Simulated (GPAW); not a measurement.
# AlP: ε₂ on two meshes of k-points

AlP, cubic, space group F4̄3m (No. 216), a = 5.451 Å. Two runs with PBE in GPAW differ in the mesh of k-points alone. The plot shows ε₂, with Lorentzian lines of 0.30 eV full width.

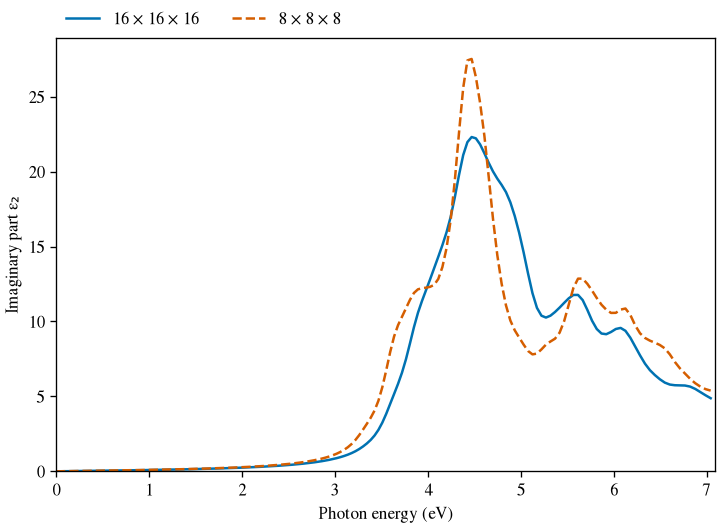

The two curves differ by up to 29 % of the tallest peak. What differs between the meshes belongs to the sampling, not to the crystal: with few points each transition shows as a line of its own. The dielectric constant ε∞ is less sensitive: 7.77 on the coarse mesh and 7.57 on the fine one.

Values given without a source come from calculations.

Measured cost of this study's runs, whether or not they are used above (GPAW, PBE, AlP, 2 atoms, cutoff 450 eV), all on 1 thread of Arm Neoverse V2, shared host:

| run | k-mesh | local-field cutoff | wall time |
| --- | --- | --- | --- |
| SCF | 7×7×7 | – | 3 s |
| states at fixed density | 16×16×16 | – | 28 s |
| dielectric function | 16×16×16 | 50 eV | 4.7 s |
| states at fixed density | 8×8×8 | – | 6.4 s |
| dielectric function | 8×8×8 | 50 eV | 2.2 s |

Each time is that of one step. Some steps read the files of earlier runs, which need not all be listed here.
